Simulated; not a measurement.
# ClH₃SbSi radical: one molecule under many settings

Aim: run ClH₃SbSi radical under a spread of inputs, and see what each costs and gives.

Method: the settings change from run to run; program: unnamed code, Gaussian basis.

**1. The relaxed structure**

An earlier PBE0-D4 in a triple-zeta def2 set relaxation fixed the geometry. Sb takes a core potential in def2 sets; no spin-orbit term is included.

SMILES `[SiH3][Sb][Cl]`, 6 atoms, charge 0, spin multiplicity 2.

Atoms are counted from 1 here; the program's logs count them from 0.

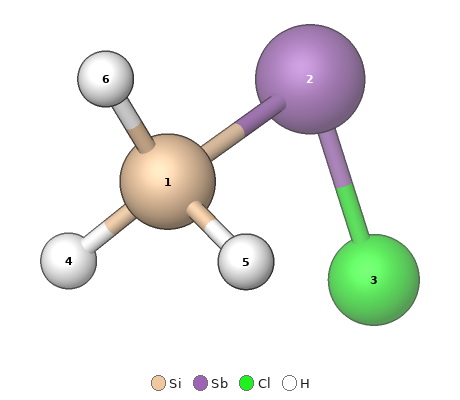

The geometry (silicon light orange, antimony purple, chlorine green, hydrogen white); atoms are numbered from 1 in the order of the file.

**2. BHLYP/def2-TZVPD**

This run has multiplicity 4, density fitting with def2-universal-jkfit, D3(BJ) with three-body dispersion, the search for lower states set to full.

in.yaml reads:

```yaml
crystal:
  periodic: [false, false, false]
  atoms:
    - {symbol: Si, position_ang: [-0.560927, 0.386973, -0.252712]}
    - {symbol: Sb, position_ang: [1.787927, 0.351657, 0.807645]}
    - {symbol: Cl, position_ang: [1.850233, -2.005800, 0.766634]}
    - {symbol: H, position_ang: [-0.519272, -0.264600, -1.587359]}
    - {symbol: H, position_ang: [-1.518576, -0.334282, 0.624903]}
    - {symbol: H, position_ang: [-0.997385, 1.802153, -0.405410]}
basis:
  gaussian: {orbitals: def2-TZVPD, fitting: {mean_field: def2-universal-jkfit}}
magnetization: {spin_polarized: true, initial_magnetization: 3}
hamiltonian: {xc: {name: BHLYP}, dispersion: d3bjatm}
scf: {lower_state_search: full}
```

Run with:

```console
$ dft run in.yaml --threads 4 --pin off --events-out ev --progress --plain --max-ram 10444MiB
```

The program printed:

```text
Functional definition: BHLYP
  name "BHLYP"
  cite "Becke, J. Chem. Phys. 98, 1372 (1993) doi:10.1063/1.464304"
  cite "Becke, Phys. Rev. A 38, 3098 (1988) doi:10.1103/PhysRevA.38.3098"
  cite "Lee, Yang & Parr, Phys. Rev. B 37, 785 (1988) doi:10.1103/PhysRevB.37.785"
  parameter a = 0.5
  exchange = (1 - a)*b88_x + a*exact_x
  correlation = lyp_c
528 factors; integrals over basis functions are off by at most 6.9e-1 eV
mean field evaluation 1: about -26981.9121 eV, gradient 1.1e1 eV
mean field evaluation 2: about -26981.9107 eV, gradient 1.1e1 eV
mean field evaluation 4: about -26982.7129 eV, gradient 1.7e0 eV
mean field evaluation 8: about -26982.7472 eV, gradient 7.6e-2 eV
mean field evaluation 16: about -26982.7477 eV, gradient 1.1e-3 eV
mean field evaluation 32: about -26924.5974 eV, gradient 1.1e2 eV
mean field evaluation 64: about -26926.8571 eV, gradient 1.1e2 eV
mean field evaluation 96: about -26982.7474 eV, gradient 8.6e-2 eV
mean field evaluation 128: about -26982.7477 eV, gradient 6.2e-4 eV
mean field evaluation 160: about -26982.7477 eV, gradient 5.0e-5 eV
mean field evaluation 192: about -26982.6836 eV, gradient 1.1e0 eV
mean field evaluation 224: about -26982.7477 eV, gradient 6.0e-3 eV
mean field -26982.74769319 eV, -991.5976881614 hartree, gradient 4.3e-5 eV, S^2 3.756673; 10 other end points of the search recorded, 0 dependent functions left out
reference -26982.74787298 eV, -991.5976947687 hartree; 30, 27 occupied and 142, 145 virtual orbitals, 528 factors
Total energy: -26983.04777963 eV, -991.6087161346 hartree
```

Run time: 20 s. Hardware: 4 threads of Arm Neoverse V1, shared host; peak memory 0.45 GiB.

⟨S²⟩ 3.757.

**3. RPBE/x2c-TZVPPall**

Options: atoms shaken by 0.03 Å, D4 dispersion.

in.yaml reads:

```yaml
crystal:
  periodic: [false, false, false]
  atoms:
    - {symbol: Si, position_ang: [-0.538175, 0.451334, -0.297321]}
    - {symbol: Sb, position_ang: [1.774106, 0.354872, 0.853249]}
    - {symbol: Cl, position_ang: [1.872891, -2.028334, 0.812661]}
    - {symbol: H, position_ang: [-0.492075, -0.244356, -1.542382]}
    - {symbol: H, position_ang: [-1.563549, -0.327904, 0.630744]}
    - {symbol: H, position_ang: [-0.954799, 1.826593, -0.436611]}
basis:
  gaussian: {orbitals: x2c-TZVPPall}
magnetization: {spin_polarized: true, initial_magnetization: 1}
hamiltonian: {xc: {name: RPBE}, dispersion: d4}
```

The command is unchanged.

The program printed:

```text
Functional definition: RPBE
  name "RPBE"
  cite "Hammer, Hansen & Nørskov, Phys. Rev. B 59, 7413 (1999) doi:10.1103/PhysRevB.59.7413"
  cite "Perdew, Burke & Ernzerhof, Phys. Rev. Lett. 77, 3865 (1996) doi:10.1103/PhysRevLett.77.3865"
  parameter kappa = 0.804
  parameter beta = 0.06672455060314922
  exchange = rpbe_x(kappa = kappa, mu = beta*pi^2/3)
  correlation = pbe_c(beta = beta)
1259 factors; their error is unknown
mean field evaluation 1: about -196854.4645 eV, gradient 1.6e1 eV
mean field evaluation 2: about -196849.3417 eV, gradient 3.3e1 eV
mean field evaluation 4: about -196856.4695 eV, gradient 3.4e0 eV
mean field evaluation 8: about -196856.5337 eV, gradient 7.6e-2 eV
mean field evaluation 16: about -196856.5138 eV, gradient 1.5e-4 eV
mean field -196856.51375111 eV, -7234.3434462156 hartree, gradient 2.4e-5 eV, S^2 0.753437; 0 other end points of the search recorded, 0 dependent functions left out
reference -196856.51378743 eV, -7234.3434475504 hartree; 43, 42 occupied and 143, 144 virtual orbitals, 1259 factors
Total energy: -196857.00450318 eV, -7234.3614810216 hartree
Relativity: scalar
```

Wall time 2.9 s (4 threads of Arm Neoverse V1, shared host).

⟨S²⟩ 0.753.

**4. rPW86-PBE/def2-SVP**

Set apart from the defaults: atoms shaken by 0.15 Å, high accuracy.

in.yaml reads:

```yaml
crystal:
  periodic: [false, false, false]
  atoms:
    - {symbol: Si, position_ang: [-0.478087, 0.515900, -0.324957]}
    - {symbol: Sb, position_ang: [1.875253, 0.208789, 0.952981]}
    - {symbol: Cl, position_ang: [1.623794, -1.879057, 0.679561]}
    - {symbol: H, position_ang: [-0.355853, -0.390754, -1.719768]}
    - {symbol: H, position_ang: [-1.565681, -0.211436, 0.531015]}
    - {symbol: H, position_ang: [-1.013212, 1.873776, -0.125650]}
basis:
  gaussian: {orbitals: def2-SVP}
magnetization: {spin_polarized: true, initial_magnetization: 1}
hamiltonian: {xc: {name: rPW86-PBE}}
accuracy: high
output: {forces: true}
```

Same command.

The program printed (excerpt; [...] marks lines left out):

```text
Functional definition: rPW86-PBE
  name "rPW86-PBE"
  cite "Murray, Lee & Langreth, J. Chem. Theory Comput. 5, 2754 (2009) doi:10.1021/ct900365q"
  cite "Perdew, Burke & Ernzerhof, Phys. Rev. Lett. 77, 3865 (1996) doi:10.1103/PhysRevLett.77.3865"
  parent pbe
[...]
1687 factors; integrals over basis functions are off by at most 4.2e-9 eV
[...]
mean field -27004.28907432 eV, -992.3893193166 hartree, gradient 5.2e-8 eV, S^2 0.751653; 0 other end points of the search recorded, 0 dependent functions left out
[...]
reference -27004.28908574 eV, -992.3893197365 hartree; 29, 28 occupied and 48, 49 virtual orbitals, 1687 factors
Total energy: -27004.28908574 eV, -992.3893197365 hartree
Atom 0 at    -0.478087     0.515900    -0.324957 Å, force    -0.048809    -1.987903     0.107449 eV/Å
Atom 1 at     1.875253     0.208789     0.952981 Å, force     0.246104     6.776706     0.567536 eV/Å
Atom 2 at     1.623794    -1.879057     0.679561 Å, force    -0.541046    -7.037789    -0.779414 eV/Å
Atom 3 at    -0.355853    -0.390754    -1.719768 Å, force    -0.293125     1.459335     1.336799 eV/Å
Atom 4 at    -1.565681    -0.211436     0.531015 Å, force     0.699900     0.035827    -0.445562 eV/Å
Atom 5 at    -1.013212     1.873776    -0.125650 Å, force    -0.063024     0.753823    -0.786808 eV/Å
Dipole moment:     0.129746     0.213529     0.011190 e Å
```

Run time: 9 s. Hardware: 4 threads of Arm Neoverse V1, shared host; peak memory 0.5 GiB.

Largest force 7.101 eV/Å, dipole 1.20 D, ⟨S²⟩ 0.752.

**5. LC-wPBE/def2-TZVPP**

This run has charge +1, multiplicity 1, atoms shaken by 0.03 Å.

in.yaml reads:

```yaml
crystal:
  periodic: [false, false, false]
  atoms:
    - {symbol: Si, position_ang: [-0.544267, 0.429506, -0.219527]}
    - {symbol: Sb, position_ang: [1.809836, 0.376050, 0.787667]}
    - {symbol: Cl, position_ang: [1.892494, -2.046610, 0.792341]}
    - {symbol: H, position_ang: [-0.559156, -0.289432, -1.638174]}
    - {symbol: H, position_ang: [-1.437006, -0.306849, 0.591883]}
    - {symbol: H, position_ang: [-1.009181, 1.839598, -0.408786]}
basis:
  gaussian: {orbitals: def2-TZVPP}
total_charge: 1
hamiltonian: {xc: {name: LC-wPBE}}
output: {forces: true}
```

Launched as before.

The program printed (excerpt; [...] marks lines left out):

```text
Functional definition: LC-wPBE
  name "LC-wPBE"
  cite "Vydrov & Scuseria, J. Chem. Phys. 125, 234109 (2006) doi:10.1063/1.2409292"
  cite "Heyd & Scuseria, J. Chem. Phys. 120, 7274 (2004) doi:10.1063/1.1668634"
  cite "Ernzerhof & Perdew, J. Chem. Phys. 109, 3313 (1998) doi:10.1063/1.476928"
  cite "Perdew, Burke & Ernzerhof, Phys. Rev. Lett. 77, 3865 (1996) doi:10.1103/PhysRevLett.77.3865"
  parent pbe
[...]
1142 factors; their error is unknown
342 factors; integrals over basis functions are off by at most 8.4e-5 eV
[...]
mean field -26974.18666155 eV, -991.2830760516 hartree, gradient 6.6e-5 eV, S^2 0.000000; 0 other end points of the search recorded, 0 dependent functions left out
[...]
reference -26974.18666156 eV, -991.2830760518 hartree; 28, 28 occupied and 148, 148 virtual orbitals, 1142 factors
Total energy: -26974.18666156 eV, -991.2830760518 hartree
Atom 0 at    -0.544267     0.429506    -0.219527 Å, force    -0.529706     0.210314    -2.899949 eV/Å
Atom 1 at     1.809836     0.376050     0.787667 Å, force     0.318198    -2.606135     0.053128 eV/Å
Atom 2 at     1.892494    -2.046610     0.792341 Å, force    -0.125305     2.602851    -0.011121 eV/Å
Atom 3 at    -0.559156    -0.289432    -1.638174 Å, force     0.495310     0.733994     1.488122 eV/Å
Atom 4 at    -1.437006    -0.306849     0.591883 Å, force    -0.565687    -0.686975     1.131244 eV/Å
Atom 5 at    -1.009181     1.839598    -0.408786 Å, force     0.407190    -0.254049     0.238577 eV/Å
Dipole moment:    -0.176735     0.620603    -0.045692 e Å
```

Wall time 2.1 s (4 threads of Arm Neoverse V1, shared host).

Largest force 2.955 eV/Å.

**6. wPBEh/STO-3G**

This run has atoms shaken by 0.15 Å, the search for lower states set to off.

in.yaml reads:

```yaml
crystal:
  periodic: [false, false, false]
  atoms:
    - {symbol: Si, position_ang: [-0.650932, 0.696414, -0.099575]}
    - {symbol: Sb, position_ang: [1.690417, 0.443855, 0.991077]}
    - {symbol: Cl, position_ang: [2.053846, -2.048830, 0.808848]}
    - {symbol: H, position_ang: [-0.366400, -0.292792, -1.743225]}
    - {symbol: H, position_ang: [-1.467383, -0.469245, 0.687376]}
    - {symbol: H, position_ang: [-1.006065, 1.720905, -0.308548]}
basis:
  gaussian: {orbitals: STO-3G}
magnetization: {spin_polarized: true, initial_magnetization: 1}
hamiltonian: {xc: {name: wPBEh}}
scf: {lower_state_search: off}
output: {forces: true}
```

Launched as before.

The program printed (excerpt; [...] marks lines left out):

```text
Functional definition: wPBEh
  name "wPBEh"
  cite "Heyd, Scuseria & Ernzerhof, J. Chem. Phys. 118, 8207 (2003) doi:10.1063/1.1564060"
  cite "Krukau, Vydrov, Izmaylov & Scuseria, J. Chem. Phys. 125, 224106 (2006) doi:10.1063/1.2404663"
  cite "Heyd & Scuseria, J. Chem. Phys. 120, 7274 (2004) doi:10.1063/1.1668634"
  cite "Ernzerhof & Perdew, J. Chem. Phys. 109, 3313 (1998) doi:10.1063/1.476928"
  cite "Perdew, Burke & Ernzerhof, Phys. Rev. Lett. 77, 3865 (1996) doi:10.1103/PhysRevLett.77.3865"
  parent pbe
[...]
499 factors; integrals over basis functions are off by at most 1.8e-5 eV
61 factors; integrals over basis functions are off by at most 2.1e-7 eV
[...]
mean field -190366.41846345 eV, -6995.8368435387 hartree, gradient 3.6e-6 eV, S^2 0.753917; 0 other end points of the search recorded, 0 dependent functions left out
[...]
reference -190366.41848503 eV, -6995.8368443319 hartree; 43, 42 occupied and 5, 6 virtual orbitals, 499 factors
Total energy: -190366.41848503 eV, -6995.8368443319 hartree
Atom 0 at    -0.650932     0.696414    -0.099575 Å, force     6.886295   -23.686604     0.530144 eV/Å
Atom 1 at     1.690417     0.443855     0.991077 Å, force    -0.107383    -0.964644    -0.246600 eV/Å
Atom 2 at     2.053846    -2.048830     0.808848 Å, force    -0.584926     1.786317    -0.011464 eV/Å
Atom 3 at    -0.366400    -0.292792    -1.743225 Å, force    -0.876384     2.954086     4.208947 eV/Å
Atom 4 at    -1.467383    -0.469245     0.687376 Å, force     0.949692     2.970957    -1.449085 eV/Å
Atom 5 at    -1.006065     1.720905    -0.308548 Å, force    -6.267295    16.939888    -3.031943 eV/Å
Dipole moment:    -0.503885     0.691533    -0.039352 e Å
Checks for a lower state left out: stability, starts, cluster_reference, orbital_swaps, neighbouring_geometries, increment
```

It took 0.9 s on 4 threads of Arm Neoverse V1, shared host.

Largest force 24.673 eV/Å, dipole 4.11 D, ⟨S²⟩ 0.754.

**7. MP2/STO-3G**

Set apart from the defaults: multiplicity 4, atoms shaken by 0.15 Å, a point charge of -1.00 e beside it.

in.yaml reads:

```yaml
crystal:
  periodic: [false, false, false]
  atoms:
    - {symbol: Si, position_ang: [-0.440077, 0.327310, -0.324173]}
    - {symbol: Sb, position_ang: [1.684076, 0.549362, 0.717343]}
    - {symbol: Cl, position_ang: [1.781997, -2.031844, 0.904835]}
    - {symbol: H, position_ang: [-0.534884, -0.351486, -1.528267]}
    - {symbol: H, position_ang: [-1.442938, -0.460109, 0.545022]}
    - {symbol: H, position_ang: [-1.310800, 1.941303, -0.586330]}
basis:
  gaussian: {orbitals: STO-3G, point_charges: [{charge: -1.00, position_ang: [5.536, 0.916, -0.996]}]}
magnetization: {spin_polarized: true, initial_magnetization: 3}
hamiltonian: {xc: {name: HF}}
correlation: {method: mp2}
```

Same command.

The program printed (excerpt; [...] marks lines left out):

```text
Functional definition: HF
  name "HF"
  cite "Fock, Z. Phys. 61, 126 (1930) doi:10.1007/BF01340294"
  parent pbe
[...]
501 factors; integrals over basis functions are off by at most 3.4e-5 eV
[...]
mean field -190293.78239269 eV, -6993.1675171731 hartree, gradient 2.3e-6 eV, S^2 3.762070; 4 other end points of the search recorded, 0 dependent functions left out
28 core orbitals not correlated: weight in the atoms' cores, before any rotation towards them, 1.000 or more for the frozen orbitals, at most 0.000 for the correlated occupied ones
reference -190293.78239269 eV, -6993.1675171731 hartree; 16, 13 occupied and 4, 7 virtual orbitals, 501 factors
second order -1.55444328 eV of doubles, -0.00000000 eV of singles
Total energy: -190295.33683597 eV, -6993.2246419099 hartree
```

Run time: 0.75 s. Hardware: 4 threads of Arm Neoverse V1, shared host.

⟨S²⟩ 3.762.

**8. wB97M-V/x2c-TZVPPall**

Options: restricted open-shell orbitals.

in.yaml reads:

```yaml
crystal:
  periodic: [false, false, false]
  atoms:
    - {symbol: Si, position_ang: [-0.560927, 0.386973, -0.252712]}
    - {symbol: Sb, position_ang: [1.787927, 0.351657, 0.807645]}
    - {symbol: Cl, position_ang: [1.850233, -2.005800, 0.766634]}
    - {symbol: H, position_ang: [-0.519272, -0.264600, -1.587359]}
    - {symbol: H, position_ang: [-1.518576, -0.334282, 0.624903]}
    - {symbol: H, position_ang: [-0.997385, 1.802153, -0.405410]}
basis:
  gaussian: {orbitals: x2c-TZVPPall}
magnetization: {spin_polarized: false, initial_magnetization: 1}
hamiltonian: {xc: {name: wB97M-V}}
```

Launched as before.

The program printed (excerpt; [...] marks lines left out):

```text
Functional definition: wB97M-V
  name "wB97M-V"
  cite "Mardirossian & Head-Gordon, J. Chem. Phys. 144, 214110 (2016) doi:10.1063/1.4952647"
  cite "Becke, J. Chem. Phys. 107, 8554 (1997) doi:10.1063/1.475007"
  cite "Vydrov & Van Voorhis, J. Chem. Phys. 133, 244103 (2010) doi:10.1063/1.3521275"
  # Of w^i u^j: cxij and so on, Table III.
[...]
  gx(w, u) = 1 - cx + cx01*u + cx10*w
  gss(w, u) = css00 + css04*u^4 + css10*w + css20*w^2 + css43*w^4*u^3
  gos(w, u) = cos00 + cos10*w + (cos20 + cos21*u)*w^2 + (cos60 + cos61*u)*w^6
[...]
      + integral(e_c_pw_mod_opposite_spin*gos(b97_w_opposite, b97_u_opposite)) + vv10(b, c)
1342 factors; their error is unknown
238 factors; integrals over basis functions are off by at most 2.2e-5 eV
[...]
mean field -196846.44511662 eV, -7233.9734307230 hartree, gradient 7.2e-5 eV, S^2 0.750000; 0 other end points of the search recorded, 0 dependent functions left out
reference -196846.44515951 eV, -7233.9734322991 hartree; 43, 42 occupied and 143, 144 virtual orbitals, 1342 factors
Total energy: -196846.44515951 eV, -7233.9734322991 hartree
Relativity: scalar
```

It took 15 s on 4 threads of Arm Neoverse V1, shared host; peak memory 1.2 GiB.

**9. rPW86-PBE/def2-SVP**

Set apart from the defaults: charge +1, multiplicity 1, D4 dispersion.

Changes to in.yaml since step 8:

```diff
@@ -10,4 +10,4 @@
 basis:
-  gaussian: {orbitals: x2c-TZVPPall}
-magnetization: {spin_polarized: false, initial_magnetization: 1}
-hamiltonian: {xc: {name: wB97M-V}}
+  gaussian: {orbitals: def2-SVP}
+total_charge: 1
+hamiltonian: {xc: {name: rPW86-PBE}, dispersion: d4}
```

The command is unchanged.

The program printed:

```text
Functional definition: rPW86-PBE
  name "rPW86-PBE"
  cite "Murray, Lee & Langreth, J. Chem. Theory Comput. 5, 2754 (2009) doi:10.1021/ct900365q"
  cite "Perdew, Burke & Ernzerhof, Phys. Rev. Lett. 77, 3865 (1996) doi:10.1103/PhysRevLett.77.3865"
  parent pbe
  exchange = rpw86_x
  correlation = pbe_c
881 factors; their error is unknown
mean field evaluation 1: about -26992.0202 eV, gradient 3.8e1 eV
mean field evaluation 2: about -26937.8240 eV, gradient 1.1e2 eV
mean field evaluation 4: about -26996.3044 eV, gradient 1.8e1 eV
mean field evaluation 8: about -26997.5728 eV, gradient 1.9e-1 eV
mean field evaluation 16: about -26997.5248 eV, gradient 7.1e-5 eV
mean field -26997.52484026 eV, -992.1407382999 hartree, gradient 7.1e-5 eV, S^2 0.000000; 1 other end points of the search recorded, 0 dependent functions left out
reference -26997.52493174 eV, -992.1407416618 hartree; 28, 28 occupied and 49, 49 virtual orbitals, 881 factors
Total energy: -26997.69440806 eV, -992.1469698015 hartree
```

Run time: 1.4 s. Hardware: 4 threads of Arm Neoverse V1, shared host.

**10. PBE0-DH/STO-3G**

Options: charge +1, multiplicity 1, coordinates scaled by 0.92, a grid of angular degree 47, relativity set to scalar.

in.yaml reads:

```yaml
crystal:
  periodic: [false, false, false]
  atoms:
    - {symbol: Si, position_ang: [-0.516053, 0.356015, -0.232495]}
    - {symbol: Sb, position_ang: [1.644893, 0.323524, 0.743033]}
    - {symbol: Cl, position_ang: [1.702214, -1.845336, 0.705303]}
    - {symbol: H, position_ang: [-0.477730, -0.243432, -1.460370]}
    - {symbol: H, position_ang: [-1.397090, -0.307540, 0.574911]}
    - {symbol: H, position_ang: [-0.917594, 1.657981, -0.372977]}
basis:
  gaussian: {orbitals: STO-3G, final_grid: {core_spheres: 20, valence_spheres: 16, degree: 47}}
total_charge: 1
hamiltonian: {xc: {name: PBE0-DH}, pseudopotentials: {relativity: scalar}}
output: {forces: true}
```

Launched as before.

The program printed (excerpt; [...] marks lines left out):

```text
Functional definition: PBE0-DH
  name "PBE0-DH"
  cite "Brémond & Adamo, J. Chem. Phys. 135, 024106 (2011) doi:10.1063/1.3604569"
  cite "Perdew, Burke & Ernzerhof, Phys. Rev. Lett. 77, 3865 (1996) doi:10.1103/PhysRevLett.77.3865"
[...]
502 factors; integrals over basis functions are off by at most 3.2e-5 eV
[...]
mean field -193479.22134408 eV, -7110.2302394686 hartree, gradient 1.6e-6 eV, S^2 0.000000; 0 other end points of the search recorded, 0 dependent functions left out; unrestricted orbitals would lower it
28 core orbitals not correlated: weight in the atoms' cores, before any rotation towards them, 0.999 or more for the frozen orbitals, at most 0.000 for the correlated occupied ones
reference -193479.22135504 eV, -7110.2302398712 hartree; 14, 14 occupied and 6, 6 virtual orbitals, 502 factors
second order -2.67400818 eV of doubles, -0.00000000 eV of singles
[...]
Total energy: -193479.55560606 eV, -7110.2425233697 hartree
Relativity: scalar
Atom 0 at    -0.516053     0.356015    -0.232495 Å, force    -1.823045     0.790154    -0.799082 eV/Å
Atom 1 at     1.644893     0.323524     0.743033 Å, force     2.677606     3.531038     1.312912 eV/Å
Atom 2 at     1.702214    -1.845336     0.705303 Å, force     0.398176    -3.987170     0.062872 eV/Å
Atom 3 at    -0.477730    -0.243432    -1.460370 Å, force     0.420081    -1.148640    -2.043804 eV/Å
Atom 4 at    -1.397090    -0.307540     0.574911 Å, force    -1.228029    -1.263336     1.602777 eV/Å
Atom 5 at    -0.917594     1.657981    -0.372977 Å, force    -0.444790     2.077954    -0.135675 eV/Å
Dipole moment:    -0.273184     0.373006    -0.112650 e Å
```

Run time: 2.4 s. Hardware: 4 threads of Arm Neoverse V1, shared host.

Largest force 4.622 eV/Å.

**11. All runs side by side**

```tsv
level	charge	multiplicity	geometry	functions	energy (eV)	time
BHLYP/def2-TZVPD	0	4	relaxed	172	-26983.048	20 s
RPBE/x2c-TZVPPall	0	2	shaken	186	-196857.005	2.9 s
rPW86-PBE/def2-SVP	0	2	shaken	77	-27004.289	9 s
LC-wPBE/def2-TZVPP	1	1	shaken	176	-26974.187	2.1 s
wPBEh/STO-3G	0	2	shaken	48	-190366.418	0.9 s
MP2/STO-3G	0	4	shaken, point charge	48	-190295.337	0.75 s
wB97M-V/x2c-TZVPPall	0	2	relaxed	186	-196846.445	15 s
rPW86-PBE/def2-SVP	1	1	relaxed	77	-26997.694	1.4 s
PBE0-DH/STO-3G	1	1	scaled	48	-193479.556	2.4 s
```

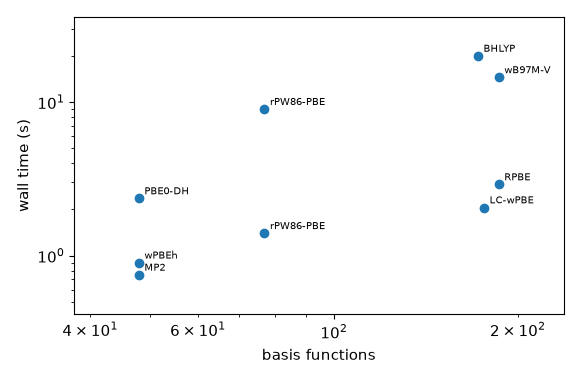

Wall time against the number of basis functions (shared host).

**12. Summary of results**

| quantity | value |
| --- | --- |
| runs | 9 |
| quickest | MP2/STO-3G, 0.75 s |
| slowest | BHLYP/def2-TZVPD, 20 s |

In words: The runs differ in state or geometry as well as level, so their energies can't be set against each other. Run time spans a factor of 27, from MP2/STO-3G to BHLYP/def2-TZVPD. The jobs differ in tasks and options as well as level.
